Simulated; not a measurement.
# KCaF₃: the ³⁹K central transition at 9.4 and 14.1 T

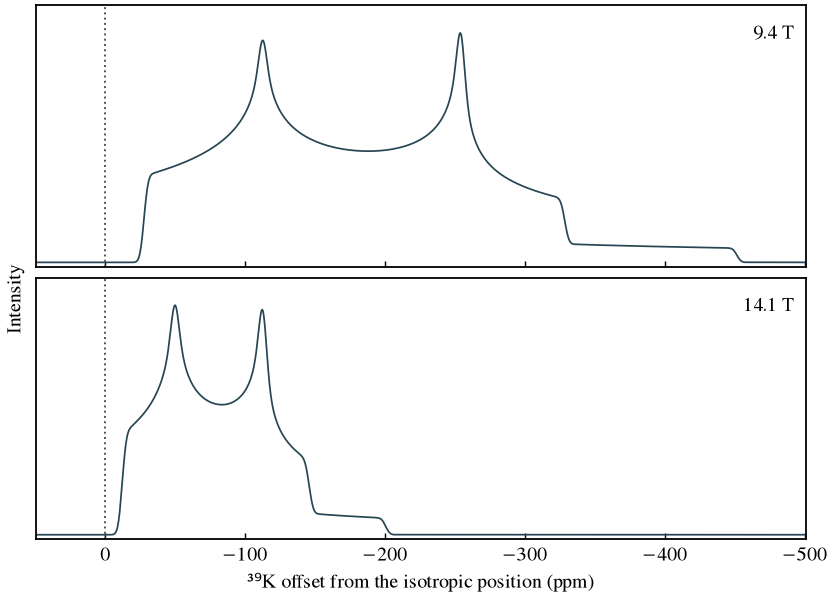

KCaF₃ in the orthorhombic space group Pnma. The field gradients at the nuclei come from a PBEsol calculation by the program. ³⁹K has spin 3/2. Drawn is its central transition under fast spinning, to second order in the quadrupolar coupling, with 5.5 ppm of broadening; dotted lines mark the isotropic shift.

| site | neighbours | atoms in the computed cell | C_Q (MHz) | η |
| --- | --- | --- | --- | --- |
| K | eight F at 2.65 to 3.06 Å | 4 | 1.58 | 0.33 |

The steps and horns of the line aren't separate sites; they belong to crystallites turned differently against the field. The second-order effect pulls the line to the right of its isotropic position, the centre of gravity of K by 184.0 ppm at 9.4 T and by 81.8 ppm at 14.1 T. In ppm it falls with the square of the field, so the line also narrows by the same factor, 2.2. Whether KCaF₃ takes this structure at room conditions isn't tested here.

Run time: 7.1 s on 4 threads of Arm Neoverse N1, shared host (SCF and fields at the nuclei, PBEsol, KCaF3, 20 atoms, k-mesh 3×2×3, cutoff 420 eV).
